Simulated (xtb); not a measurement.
# CHBrF2 (bromodifluoromethane): GFN2-xTB

Aim: a structure relaxation of CHBrF2 (bromodifluoromethane). 

The calculation is run with xtb 6.7.1 later snapshot.

4 further runs of the same task are left out: 1 that didn't finish, 3 set aside as unsound or not needed.

**Experimental background.**

From NIST CCCBDB, for the gas: dipole moment 1.5 D.

The runs below are set against these values where they give the same quantity.

## (1) Starting point

The species is CHBrF2 (5 atoms), meant as a singlet with charge 0. SMILES: `FC(F)Br`. The coordinates come from a PBE0-D4/def2-TZVP relaxation. The run starts from this shape.

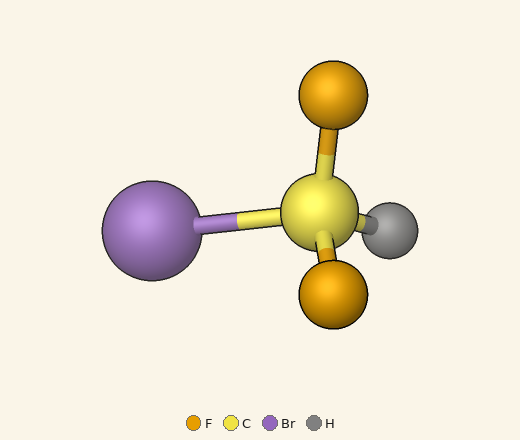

Viewed from a chosen angle; fluorine amber, carbon yellow, bromine purple, hydrogen grey.

## (2) A geometry optimisation at GFN2-xTB

.CHRG

```
0
```

.UHF

```
0
```

start.xyz

```xyz
5

F      0.17434000    -0.62385000     1.20113000
C      0.14176000     0.01923000     0.03497000
F      0.70787000    -0.75384000    -0.89048000
Br    -1.69537000     0.38975000    -0.45668000
H      0.67140000     0.96870000     0.11106000
```

Launch:

```console
xtb --gfn 2 --opt vtight --parallel 1 -- start.xyz > start.out
```

Output:

```text
* xtb version 6.7.1
[...]
          :  # basis functions                  23          :
[...]
          :  # electrons                        26          :
[...]
          :  Hamiltonian                  GFN2-xTB          :
[...]
          :  net charge                          0          :
          :  unpaired electrons                  0          :
[...]
   *** convergence criteria satisfied after 12 iterations ***
[...]
   *** GEOMETRY OPTIMIZATION CONVERGED AFTER 6 ITERATIONS ***
[...]
   *** convergence criteria satisfied after 3 iterations ***
[...]
         ::                     SUMMARY                     ::
         :::::::::::::::::::::::::::::::::::::::::::::::::::::
         :: total energy             -16.184033757503 Eh    ::
         :: gradient norm              0.000038627923 Eh/a0 ::
         :: HOMO-LUMO gap              5.064351776660 eV    ::
         ::.................................................::
         :: SCC energy               -16.227638157991 Eh    ::
         :: -> isotropic ES            0.028699987194 Eh    ::
         :: -> anisotropic ES          0.004024617200 Eh    ::
         :: -> anisotropic XC         -0.013977745450 Eh    ::
         :: -> dispersion             -0.002090320280 Eh    ::
         :: repulsion energy           0.043604400488 Eh    ::
         :: add. restraining           0.000000000000 Eh    ::
         :: total charge               0.000000000000 e     ::
         :::::::::::::::::::::::::::::::::::::::::::::::::::::
[...]
        13        2.0000           -0.4540515             -12.3554 (HOMO)
        14                         -0.2679400              -7.2910 (LUMO)
[...]
     #   Z          covCN         q      C6AA      α(0)
     1   9          0.847    -0.179    11.019     3.922
     2   6          3.406     0.363    17.865     6.513
     3   9          0.847    -0.179    11.019     3.922
     4  35          1.035    -0.092   187.554    22.081
     5   1          0.924     0.088     1.901     2.156
[...]
     #   Z sym  total        # sym  WBO       # sym  WBO       # sym  WBO
 ---------------------------------------------------------------------------
     1   9      1.113 --     2      0.993
     2   6      3.862 --     3      0.993     1      0.993     5      0.944
                             4      0.932
     3   9      1.113 --     2      0.993
     4  35      1.054 --     2      0.932
     5   1      0.992 --     2      0.944
 ---------------------------------------------------------------------------
[...]
molecular dipole:
                 x           y           z       tot (Debye)
 q only:        0.214       0.576       0.019
   full:        0.842       0.497       0.184       2.530
molecular quadrupole (traceless):
[...]
          | TOTAL ENERGY              -16.184033757503 Eh   |
          | GRADIENT NORM               0.000038627923 Eh/α |
          | HOMO-LUMO GAP               5.064351776660 eV   |
           -------------------------------------------------
[...]
```

Standard error:

```text
normal termination of xtb
```

It also wrote xtbopt.xyz:

```text
5
 energy: -16.184033757503 gnorm: 0.000038627923 xtb: 6.7.1
F            0.17227684775006       -0.62330926155237        1.19623640225075
C            0.14271704370040        0.02287586556155        0.03498269543197
F            0.70373788243536       -0.75279232993300       -0.88726108939688
Br          -1.70967869756371        0.38132488296743       -0.45980544852009
H            0.69094692367789        0.97189084295639        0.11584744023426
```

Wall time 0.034 s (1 thread of Arm Neoverse V1, shared host).

Steps, from the record of the run:

| step | energy from the first frame kept (eV) |
| --- | --- |
| 0 | 0.0000 |
| 1 | -0.0034 |
| 2 | -0.0043 |
| 3 | -0.0044 |
| 4 | -0.0045 |
| 5 | -0.0045 |

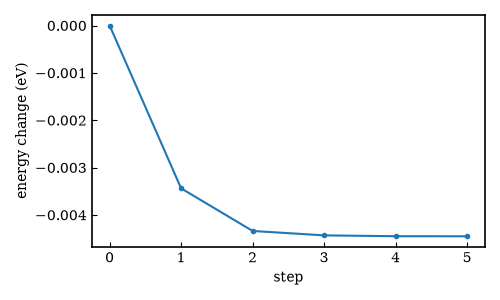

Energy along the run.

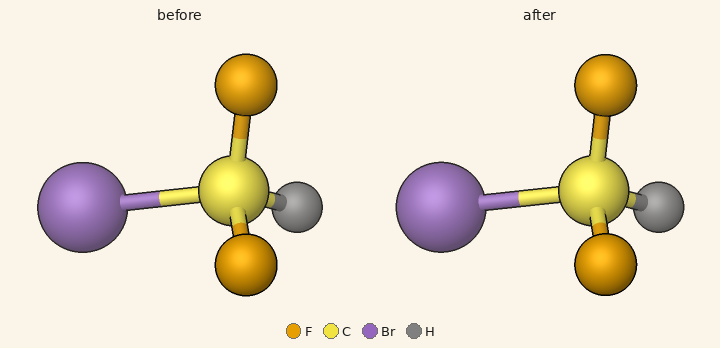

Before and after, at one scale.

After the run. Bond lengths: F1–C2 1.329 Å, C2–F3 1.329 Å, C2–Br4 1.951 Å, C2–H5 1.099 Å. Angles: F1–C2–F3 108.2°, F1–C2–Br4 109.4°, F3–C2–Br4 109.4°, F1–C2–H5 110.1°, F3–C2–H5 110.1°, Br4–C2–H5 109.5°.

## (3) Results

At GFN2-xTB:

```
                      quantity         value
       total energy at the end  -16.18403 Eh
                 dipole moment        2.53 D
                   HOMO energy     -12.36 eV
                   LUMO energy      -7.29 eV
                 HOMO–LUMO gap       5.06 eV
             dispersion energy  -5.49 kJ/mol
mean polarisability (D4 model)    38.6 bohr³
```

At the final geometry: Bond lengths: F1–C2 1.329 Å, C2–F3 1.329 Å, C2–Br4 1.951 Å, C2–H5 1.099 Å. Angles: F1–C2–F3 108.2°, F1–C2–Br4 109.4°, F3–C2–Br4 109.4°, F1–C2–H5 110.1°, F3–C2–H5 110.1°, Br4–C2–H5 109.5°. The optimisation took 6 steps and changed the energy by -0.004 eV. Experiment gives 1.50 D for the dipole moment (NIST CCCBDB), so the computed value is 1.03 D (69 %) too high.
